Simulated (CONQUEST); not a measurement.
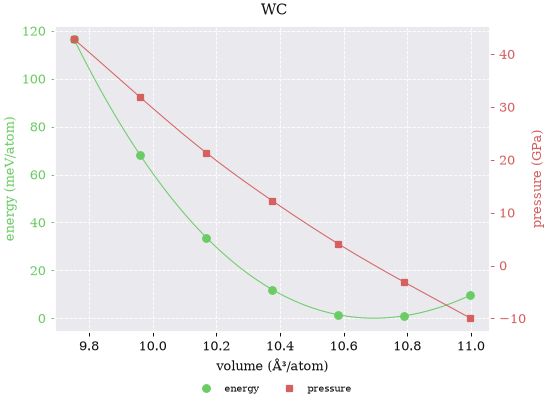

Computed with CONQUEST 1.3: DFT in numerical atomic orbitals with pseudopotentials, no spin polarisation; energies at scaled volumes of the given cell, shape and fractions fixed, counted from the fit's minimum, third-order Birch-Murnaghan fit. Level: PBE.

k mesh 9×9×5; occupations Fermi–Dirac; smearing width 0.05 eV; potentials PseudoDojo NC PBE; program settings basis DZP, grid points 32,32,48.

The given structure:
```
W C
1.0
     2.83660    0.00000    0.00000
     0.00000    2.90650    0.00000
     0.00000    0.00000    5.03421
W C
2 2
Cartesian
  0.0000 0.0000 0.0000
  0.0000 1.4532 2.5171
  1.4183 0.0000 3.3561
  1.4183 1.4532 0.8390
```

Caption: Energy and pressure against volume for WC, space group P-6m2 (No. 187).

A third-order Birch–Murnaghan fit gives V0 = 10.70 Å³/atom, B0 = 378 GPa and B′ = 4.6. The energy is 116 meV/atom at volume 9.75 Å³/atom and 10 meV/atom at 11.00 Å³/atom; the lowest computed point is at volume 10.79 Å³/atom (1 meV/atom). The pressure falls from 42.77 GPa at volume 9.75 Å³/atom to −9.96 GPa at 11.00 Å³/atom, and changes sign near 10.70 Å³/atom.

Keep in mind: shape and atomic fractions are frozen while scaling, which makes layered, chain and framework solids too stiff.

Run time: the PBE equation of state behind this took 24 min on one thread of AMD EPYC 7R13 (Zen 3). The host was shared, so the time is rough.
